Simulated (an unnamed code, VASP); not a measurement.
# SnS: VASP beside the unnamed code, part 2 of 2

Wanted: the spread between two codes on one cell, functional and k mesh.

VASP 6.6.1 and the unnamed code.

So far: The structure; VASP: band structure, HSE06.

### Step 3. The unnamed code: band structure, HSE06

Level of this step: the unnamed code beside VASP: Kohn-Sham DFT, plane waves, HSE06 (unnamed code).

The unnamed code runs on its default PAW (the set named soft_2) files.

The same cell, functional, mesh and smearing now go to the unnamed code, which takes its cutoff from its data sets.

Input file input.yaml:

```yaml
crystal:
  lattice:
    - [11.2, 0.0, 0.0]
    - [0.0, 3.987, 0.0]
    - [0.0, 0.0, 4.334]
  atoms:
    - { symbol: Sn, position: [0.1194, 0.25, 0.1198] }
    - { symbol: Sn, position: [0.3806, 0.75, 0.6198] }
    - { symbol: Sn, position: [0.6194, 0.25, 0.3802] }
    - { symbol: Sn, position: [0.8806, 0.75, 0.8802] }
    - { symbol: S, position: [0.8508, 0.25, 0.4793] }
    - { symbol: S, position: [0.6492, 0.75, 0.9793] }
    - { symbol: S, position: [0.3508, 0.25, 0.0207] }
    - { symbol: S, position: [0.1492, 0.75, 0.5207] }
hamiltonian:
  xc: { exchange: pbe, correlation: pbe, exx: { coeff: 0.25, omega: 0.2 } }
  pseudopotentials: { kind: paw }
kpoints:
  mp_grid: { grid: [2, 4, 3] }
  band_path:
    path:
      - [0.0, 0.0, 0.0]
      - [0.0, 0.3, 0.0]
      - [0.0, 0.5, 0.0]
      - [0.0, 0.5, 0.5]
      - [0.0, 0.0, 0.4]
      - [0.1, 0.0, 0.0]
      - [0.5, 0.2, 0.0]
      - [0.5, 0.5, 0.2]
      - [0.5, 0.2, 0.5]
      - [0.5, 0.0, 0.2]
      - [0.4, 0.0, 0.5]
      - [0.1, 0.5, 0.0]
      - [0.5, 0.5, 0.5]
    npoints: 1
scf:
  occupations: { method: gaussian, width: 0.02 }
  n_extra_bands: 10
output:
  forces: true
  stress: true
  eigenvalues: true
```

Started as:

```
$ dft run input.yaml --threads 4 --pin off --max-ram 9216MiB --backend cpu --events-out ev --progress --plain --runs-dir out
```

Numbers of over 12 decimals in the logs are rounded to 6 here.

Log:

```text
Warning: output.stress: scf.convergence.dr2_threshold = 1e-7 eV (the SCF's general default) is looser than the 8e-10 eV advised for a printed stress (1e-10 eV for each atom of the cell: 8). What an SCF threshold leaves in a stress goes as its square root, and in the free energy as the threshold itself, and one threshold admits the most on a small cell: [figures from the program's tests cut] Set scf.convergence.dr2_threshold to 8e-10 eV or tighter. The threshold is an SCF's pass mark: one that does not reach it within its budget of iterations ends unconverged, or closes short of it on a stop that the run arms, and scf.convergence.dr2_threshold's page says what that costs each kind of run
Warning: output.stress: scf.exx.energy_threshold = 1e-6 eV is looser than the 8e-8 eV advised for a stress under a hybrid functional (1e-8 eV for each atom of the cell: 8). Every SCF of the exchange loop can meet its threshold on dr2 while the loop round them stops early: no threshold on dr2 bounds what that leaves in the stress. Set scf.exx.energy_threshold to 8e-8 eV or tighter. The threshold is the loop's pass mark: a loop that does not reach it within its budget of cycles ends unconverged, and scf.exx.energy_threshold's page has the law
scf.n_extra_bands = 10 over 40 filled bands (N_el = 80.0): the run solves 50 bands
Engine: dft, aarch64-unknown-linux-gnu
Pseudopotentials: kind: paw
Pseudopotential: Sn, paw, valence charge 14, recommended cutoff 420 eV (normal), Sn.paw
Pseudopotential: S, paw, valence charge 6, recommended cutoff 420 eV (normal), S.paw
Functional definition: unnamed
  parameter a_1 = 0.25
  parameter omega_1 = 0.2/angstrom
  exchange = pbe_x + (-a_1)*pbe_x_sr(omega_1) + a_1*exact_x_sr(omega_1)
  correlation = pbe_c
Crystal: 8 atoms, lattice volume = 193.532 Å³
Basis set: ecut = 420 eV, 3783 PW (Γ), exchange–correlation on 150×54×60 points (8 copies of the dense FFT grid, shifted against one another)
Bands: 50, of which v1, the nominal top of the filled ones, is band 40 counted from 1 (39 counted from 0)
Symmetry: 8 space group operations
Space group: Pnma (ITA 62), of the structure as read, at distance tolerance 5.8e-5 Å
k-points: 12 of 24
Non-local potential: Sn, projectors of the file, l = 0: 2, l = 1: 2, l = 2: 2, l = 3: 2
Non-local potential: S, projectors of the file, l = 0: 2, l = 1: 2, l = 2: 2
PAW form: soft (Blöchl's): semilocal exchange-correlation on the pseudo side does not see the compensation charge
PAW frozen core: Sn, regenerated for the run's functional, and the local potential with it (the file was generated under x = pbe(κ = 0.804, μ = 0.219515), c = pbe(β = 0.066725))
PAW frozen core: S, regenerated for the run's functional, and the local potential with it (the file was generated under x = pbe(κ = 0.804, μ = 0.219515), c = pbe(β = 0.066725))
PAW one-centre angular grid: Sn, 590 points (default); XC on 64 Gauss nodes
PAW one-centre angular grid: S, 110 points (default); XC on 64 Gauss nodes
Initial density: superposition of atomic densities (neutral atoms: chi_scale 0, normalization atom), corrected by the library's trained network
Initial wavefunctions: pseudopotential atomic-orbital guess
Functional: x = pbe(κ = 0.804, μ = 0.219515), c = pbe(β = 0.066725), warm-up for x = pbe(κ = 0.804, μ = 0.219515) + 0.25 (exact − pbe) at short range (hse, ω = 0.2 Å⁻¹), c = pbe(β = 0.066725)
SCF iter   1: F=—  HF=-27708.706138 eV  |F-HF|=—  |Δ(HF+E_count)|=         —  Δρ=1.81e-3  dr2=9.17e-3  ethr=1.77e-3  ⟨swp⟩=10.0  Hψ=2695  notcnv=0
preconditioner: auto → none  [insulator: Δε(μ)=1.027 eV  Ē_g=16.627 eV  σ=0.020 eV  W_gap=1.00  n_scr=48 (ndim 8)  ℏωp=23.9 eV  f_vac=0.000  D(μ)=0.00/eV (n_scr^D=0)]
SCF iter   2: F=—  HF=-27708.707797 eV  |F-HF|=—  |Δ(HF+E_count)|=   1.66e-3  Δρ=8.01e-4  dr2=1.55e-3  ethr=1.15e-5  ⟨swp⟩=6.8  Hψ=2088  notcnv=0  defer=1
SCF iter   3: F=—  HF=-27708.707879 eV  |F-HF|=—  |Δ(HF+E_count)|=   8.18e-5  Δρ=3.65e-4  dr2=3.55e-4  ethr=1.94e-6  ⟨swp⟩=3.8  Hψ=1712  notcnv=0
iter 4 solved again at ethr=1.61e-8 eV; its pass at ethr=4.43e-7 eV (dr2=1.29e-5 eV) is discarded
SCF iter   4: F=-27708.708010 eV  HF=-27708.707984 eV  |F-HF|=2.57e-5  |Δ(HF+E_count)|=   1.05e-4  Δρ=1.20e-4  dr2=1.34e-5  ethr=1.61e-8  ⟨swp⟩=4.7  Hψ=2801  notcnv=0
SCF 1 stopped early in 4 iterations: F = -27708.708010 eV  dr2 = 1.34e-5
  greatest PAW one-centre occupation: 0.992 electrons in one spin orbital (limit 2), on the Sn atom at site 2 (counted from 0), in its partial waves of l = 2
Initial density: handed on by an earlier stage of this run
Initial wavefunctions: those handed on with the density
Functional: x = pbe(κ = 0.804, μ = 0.219515) + 0.25 (exact − pbe) at short range (hse, ω = 0.2 Å⁻¹), c = pbe(β = 0.066725)
Exchange kernel: α = 0.2500, screened, ω = 0.2000 Å⁻¹, Wigner–Seitz truncation, v(0) = 1104.2281 eV·Å³, q-mesh 2×4×3, nearest image of the exchange supercell L = 13.00 Å, pair-density grid 48×20×20, without the augmentation charges, whose exchange is taken in its separable form by FFT convolution over the k-point mesh (sized by the pseudopotential files, 75×27×30 at the most), smooth part of the exact exchange by density-matrix convolution
Frozen-core exchange: fock
[...]
Residual-converged pass: ⟨swp⟩=4.9  Hψ=1981  notcnv=0  max |occ|·‖R‖ = 6.5e-6 eV (tolerance 6.7e-6 eV)  dr2=4.81e-6  dr2_onsite=2.10e-7  max |Δocc| = 0.0e0
  greatest PAW one-centre occupation: 0.992 electrons in one spin orbital (limit 2), on the Sn atom at site 3 (counted from 0), in its partial waves of l = 2
hybrid outer 1: dexx = +2.494e-2 eV, tail = 1.76e-4 eV
Exchange kernel: α = 0.2500, screened, ω = 0.2000 Å⁻¹, Wigner–Seitz truncation, v(0) = 1104.2281 eV·Å³, q-mesh 2×4×3, nearest image of the exchange supercell L = 13.00 Å, pair-density grid 48×20×20, without the augmentation charges, whose exchange is taken in its separable form by FFT convolution over the k-point mesh (sized by the pseudopotential files, 75×27×30 at the most), smooth part of the exact exchange by density-matrix convolution
Frozen-core exchange: fock
SCF iter   1: F=—  HF=-27727.062744 eV  |F-HF|=—  |Δ(HF+E_count)|=         —  Δρ=3.30e-5  dr2=3.82e-6  ethr=1.10e-6  ⟨swp⟩=4.8  Hψ=1443  notcnv=0
preconditioner: auto → none  [insulator: Δε(μ)=1.473 eV  Ē_g=18.706 eV  σ=0.020 eV  W_gap=1.00  n_scr=48 (ndim 8)  ℏωp=23.9 eV  f_vac=0.000  D(μ)=0.00/eV (n_scr^D=0)]
SCF iter   2: F=—  HF=-27727.062751 eV  |F-HF|=—  |Δ(HF+E_count)|=   6.80e-6  Δρ=1.94e-5  dr2=9.78e-7  ethr=4.10e-9  ⟨swp⟩=4.9  Hψ=1809  notcnv=0
SCF iter   3: F=—  HF=-27727.062751 eV  |F-HF|=—  |Δ(HF+E_count)|=   1.71e-7  Δρ=8.76e-6  dr2=2.47e-7  ethr=9.09e-10  ⟨swp⟩=3.7  Hψ=1264  notcnv=0  defer=3
SCF iter   4: F=—  HF=-27727.062752 eV  |F-HF|=—  |Δ(HF+E_count)|=   8.68e-7  Δρ=3.06e-6  dr2=2.74e-8  ethr=7.32e-11  ⟨swp⟩=5.1  Hψ=1824  notcnv=0
SCF iter   5: F=—  HF=-27727.062752 eV  |F-HF|=—  |Δ(HF+E_count)|=   5.64e-8  Δρ=1.16e-6  dr2=5.22e-9  ethr=1.81e-11  ⟨swp⟩=4.7  Hψ=1407  notcnv=0  defer=12
SCF iter   6: F=—  HF=-27727.062752 eV  |F-HF|=—  |Δ(HF+E_count)|=  8.77e-10  Δρ=1.95e-7  dr2=2.59e-9  ethr=4.74e-12  ⟨swp⟩=4.0  Hψ=1315  notcnv=0
SCF iter   7: F=-27727.062752 eV  HF=-27727.062752 eV  |F-HF|=1.82e-11  |Δ(HF+E_count)|=   9.31e-9  Δρ=1.26e-7  dr2=1.65e-9  ethr=1.00e-12  ⟨swp⟩=3.6  Hψ=1175  notcnv=0
SCF 3 converged in 7 iterations: F = -27727.062752 eV  dr2 = 1.65e-9
  Residual-converged pass: ⟨swp⟩=3.2  Hψ=1317  notcnv=0  max |occ|·‖R‖ = 8.7e-7 eV (tolerance 8.9e-7 eV)  dr2=1.66e-9  dr2_onsite=1.70e-12  max |Δocc| = 0.0e0
hybrid outer 2: dexx = +2.768e-6 eV, tail = 6.59e-8 eV, Δε = 3.16e-3 eV (about 1.05e-4 eV left of the loop's levels), ΔF = 1.88e-2 eV/Å (tail 2.85e-3)
Exchange kernel: α = 0.2500, screened, ω = 0.2000 Å⁻¹, Wigner–Seitz truncation, v(0) = 1104.2281 eV·Å³, q-mesh 2×4×3, nearest image of the exchange supercell L = 13.00 Å, pair-density grid 48×20×20, without the augmentation charges, whose exchange is taken in its separable form by FFT convolution over the k-point mesh (sized by the pseudopotential files, 75×27×30 at the most), smooth part of the exact exchange by density-matrix convolution
Frozen-core exchange: fock
SCF iter   1: F=—  HF=-27727.062751 eV  |F-HF|=—  |Δ(HF+E_count)|=         —  Δρ=1.30e-6  dr2=7.85e-9  ethr=4.12e-10  ⟨swp⟩=6.3  Hψ=1623  notcnv=0
SCF iter   2: F=—  HF=-27727.062751 eV  |F-HF|=—  |Δ(HF+E_count)|=  9.06e-10  Δρ=2.28e-7  dr2=1.73e-9  ethr=5.18e-12  ⟨swp⟩=3.8  Hψ=1586  notcnv=0
SCF iter   3: F=-27727.062751 eV  HF=-27727.062751 eV  |F-HF|=8.37e-11  |Δ(HF+E_count)|=   3.52e-9  Δρ=2.09e-7  dr2=1.18e-10  ethr=1.00e-12  ⟨swp⟩=4.7  Hψ=1460  notcnv=0
SCF 4 converged in 3 iterations: F = -27727.062751 eV  dr2 = 1.18e-10
  Residual-converged pass: ⟨swp⟩=3.0  Hψ=1237  notcnv=0  max |occ|·‖R‖ = 7.8e-7 eV (tolerance 8.0e-7 eV)  dr2=1.17e-10  dr2_onsite=4.83e-12  max |Δocc| = 0.0e0
hybrid outer 3: dexx = +2.993e-9 eV, tail = 3.45e-10 eV, Δε = 1.96e-5 eV (about 1.63e-6 eV left of the loop's levels), ΔF = 7.53e-5 eV/Å (tail 1.32e-4)
NSCF: frozen V_eff on 13 k-points
hybrid SCF converged: 3 outer / 16 inner (+4 warm-up), last move |dexx| = 2.99e-9 eV, tail = 3.45e-10 eV
Stability not checked: this state was not tested for a lower state beside it, because the functional holds exact exchange (a hybrid, or Hartree-Fock), whose exchange loop this test does not read (fock_operator; see scf.lower_state_search)
Free energy (F): -27727.062751 eV
Frozen-core exchange: fock
Harris-Foulkes:  -27727.062751 eV  (|F-HF|=8.37e-11)
Internal energy: -27727.062751 eV  (E = F + TS)
E sigma→0 (E₀):  -27727.062751 eV
Fermi energy:    8.676960 eV
--- Per-component energies (eV) ---
  E_band       = -541.826308
  E_kinetic    = 1165.098740
  E_local      = -4291.724233  (includes V_loc(G=0)·N_el)
  E_nonlocal   = -20.587448
  E_hartree    = 2452.999689
  E_xc         = -1514.039146
  E_vxc        = -589.112128  (∫ρ·V_xc dr)
  E_exx        = -191.045566  (= α·E_x^exact, valence–valence)
  E_paw        = -19172.960288  (= ΣΔE_a)
  E_vpaw       = -1329.409630  (= ΣTr[D̂ρ^β])
  E_aug_tail   = 0.000005  (compensation charges beyond the density's cutoff)
  E_ewald      = -6155.470652
  E_core_change = 0.666148  (= ΣΔE_core)
  E_smearing   = -0.000000  (= −TS)
  E_closure    = 0.000000  (closes the sum)
  Σ components = -27727.062751   (vs F -27727.062751, Δ=0.00e0)
--- Forces (eV/Å), atoms counted from 1 ---
  atom   1  Sn     0.07142847     0.00000000     0.10068052
  atom   2  Sn    -0.07142847     0.00000000     0.10068052
  atom   3  Sn     0.07142847     0.00000000    -0.10068052
  atom   4  Sn    -0.07142847     0.00000000    -0.10068052
  atom   5  S      0.02794826     0.00000000     0.10899422
  atom   6  S     -0.02794826     0.00000000     0.10899422
  atom   7  S      0.02794826     0.00000000    -0.10899422
  atom   8  S     -0.02794826     0.00000000    -0.10899422
  max |Σ_I F_I| component: 3.47e-18 eV/Å
--- Stress (GPa, compression-positive) ---
        0.987904       0.000000       0.000000
        0.000000       0.278695       0.000000
        0.000000       0.000000       0.244371
  P = ⅓ Tr σ = 0.5037 GPa (5.037 kbar)
--- Band table (eV; the first three rows and the last of 12) ---
  k-point 0: bands = [... 36 lower, 5.7220, 6.6429, 6.9857, 7.3422, 9.4133, 11.4927, 11.5682, 11.7022, ... 6 higher]
  k-point 1: bands = [... 36 lower, 6.3443, 7.3322, 7.4295, 7.9405, 9.6897, 10.3714, 10.3821, 10.8076, ... 6 higher]
  k-point 2: bands = [... 36 lower, 5.9859, 6.9440, 7.1174, 7.7606, 9.6333, 9.9613, 11.1758, 11.1999, ... 6 higher]
  k-point 11: bands = [... 36 lower, 6.0678, 6.0678, 6.0678, 6.0678, 11.2823, 11.2823, 11.2823, 11.2823, ... 6 higher]
```

Elapsed: 2 min, on 4 threads of Arm Neoverse V2, shared host; peak memory 2.7 GiB; 7.5 min of CPU time.

The column dr2 measures how far the density is from self-consistency, as an energy; F and HF (Harris–Foulkes) agree once it is small.

### Step 4. Side by side

Known differences besides the PAW data sets themselves: exact exchange at q = 0 is treated differently, which shows on coarse meshes; VASP keeps PBE cores, the unnamed code makes them for the functional; the cutoff is 420 eV in the unnamed code and 400 eV in VASP; VASP takes a coarser grid for exact exchange (PRECFOCK = Fast). Total energies have different zeros and are not compared.

Both answers:

```
                     quantity  unnamed  VASP  difference
gap over the path points (eV)   1.221  1.219      +0.002
```

Forces (eV/Å; atoms numbered as in POSCAR):

| atom | unnamed code x, y, z | VASP x, y, z |
| --- | --- | --- |
| Sn1 | 0.071, 0.000, 0.101 | 0.068, 0.000, 0.092 |
| Sn2 | -0.071, 0.000, 0.101 | -0.068, 0.000, 0.092 |
| Sn3 | 0.071, 0.000, -0.101 | 0.068, 0.000, -0.092 |
| Sn4 | -0.071, 0.000, -0.101 | -0.068, 0.000, -0.092 |
| S5 | 0.028, 0.000, 0.109 | 0.028, 0.000, 0.101 |
| S6 | -0.028, 0.000, 0.109 | -0.028, 0.000, 0.101 |
| S7 | 0.028, 0.000, -0.109 | 0.028, 0.000, -0.101 |
| S8 | -0.028, 0.000, -0.109 | -0.028, 0.000, -0.101 |

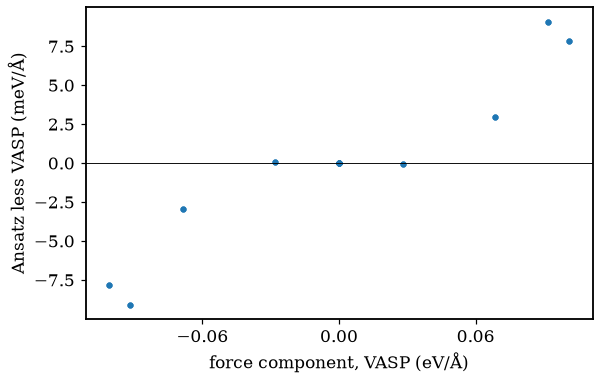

Difference of the force components against their size.

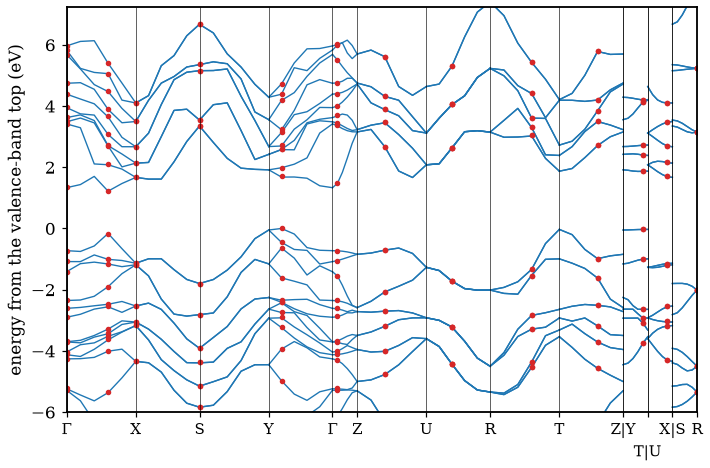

Bands from VASP (lines) and levels from the unnamed code (dots). Dots without a line are higher empty bands that the VASP plot leaves out.

Levels at points of the path, from each program's valence-band top (eV; 4 filled, then empty):

```
k (reciprocal lattice)                                 unnamed                                    VASP
     0.000 0.000 0.000  -2.34 -1.42 -1.08 -0.72 1.35 3.43 3.50  -2.35 -1.41 -1.08 -0.72 1.33 3.42 3.48
     0.000 0.300 0.000  -1.90 -1.16 -1.01 -0.17 1.22 2.10 2.69  -1.90 -1.16 -1.01 -0.16 1.22 2.08 2.69
     0.000 0.500 0.000  -1.19 -1.19 -1.14 -1.14 1.68 1.68 2.15  -1.19 -1.19 -1.14 -1.14 1.67 1.67 2.13
     0.000 0.500 0.500  -2.82 -2.82 -1.80 -1.80 3.35 3.35 3.55  -2.81 -2.81 -1.80 -1.80 3.35 3.35 3.54
     0.000 0.000 0.400   -1.61 -0.64 -0.45 0.00 1.70 1.99 2.58   -1.61 -0.64 -0.46 0.00 1.68 1.98 2.58
     0.100 0.000 0.000  -2.35 -1.55 -1.05 -0.73 1.49 3.37 3.46  -2.36 -1.55 -1.05 -0.73 1.47 3.36 3.44
     0.500 0.200 0.000  -2.07 -2.07 -0.71 -0.71 2.67 2.67 3.47  -2.07 -2.07 -0.71 -0.71 2.67 2.67 3.45
     0.500 0.500 0.200  -1.72 -1.72 -1.72 -1.72 2.64 2.64 2.64  -1.72 -1.72 -1.72 -1.72 2.63 2.63 2.63
     0.500 0.200 0.500  -1.54 -1.54 -1.33 -1.33 3.04 3.04 3.31  -1.53 -1.53 -1.34 -1.34 3.02 3.02 3.30
     0.500 0.000 0.200  -1.61 -1.61 -0.98 -0.98 2.73 2.73 3.51  -1.62 -1.62 -0.99 -0.99 2.71 2.71 3.49
```

The forces differ by 5.0 meV/Å r.m.s., which is 8.0 % of the r.m.s. force of 0.06 eV/Å (both taken over all components). Among the levels compared (up to four filled and three empty ones at each point), filled levels agree within 12 meV and empty ones within 21 meV.

### Step 5. Summary of results

```
difference in gap over the path points (band structure, HSE06) : 0.0021 eV
```

The difference in gap over the path points is 0.0021 eV (band structure, HSE06), within the 0.08 eV picked in this series as the mark of a large difference. How closely two codes agree says nothing of how well the functional describes the real material.

[Lines on the potential files, build, host, timing and source positions are cut from VASP's logs without a mark.]

[Logs are printed without paths, hosts, clocks, repeated set-up lines and the standing remarks that a program may print on its own settings, such as how far it seeks lower states.]

[Hosts, paths, dates, database ids (printed as entryN), source tags and the programs' standing remarks are cut or masked in the printed files.]
